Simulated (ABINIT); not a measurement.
# AlAs: zero-point motion and the gap

AlAs (space group F4̄3m, No. 216); a = 5.675 Å. The shift comes from the electron–phonon self-energy, computed by ABINIT with PBEsol and summed on 16 × 16 × 16 phonon wavevectors, taken at the Kohn–Sham energies.

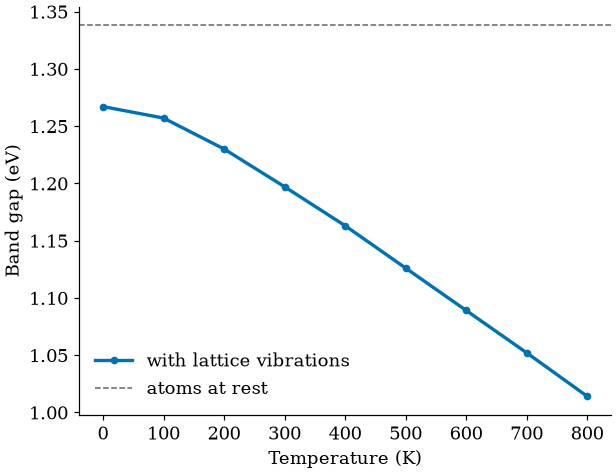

The atoms move even at 0 K, and that alone lowers the gap by 71 meV. At 300 K the shift is −141 meV. Above about 500 K the curve is nearly straight, with a slope of −0.37 meV/K. Thermal expansion is left out, and the gap of the resting crystal, 1.34 eV, is that of PBEsol, which is too small as a rule.

Measured cost of this study's runs, whether or not they are used above (ABINIT, PBEsol, AlAs, 2 atoms, cutoff 42 Ha, q-mesh 4×4×4), all on 8 MPI ranks of Arm Neoverse V2, shared host:

| run | k-mesh | dense mesh | wall time |
| --- | --- | --- | --- |
| phonons and first-order potentials by linear response | 8×8×8 | – | 37 min |
| electron-phonon self-energy | 16×16×16 | 16×16×16 | 46 s |

Each time is that of one step. Some steps read the files of earlier runs, which need not all be listed here.
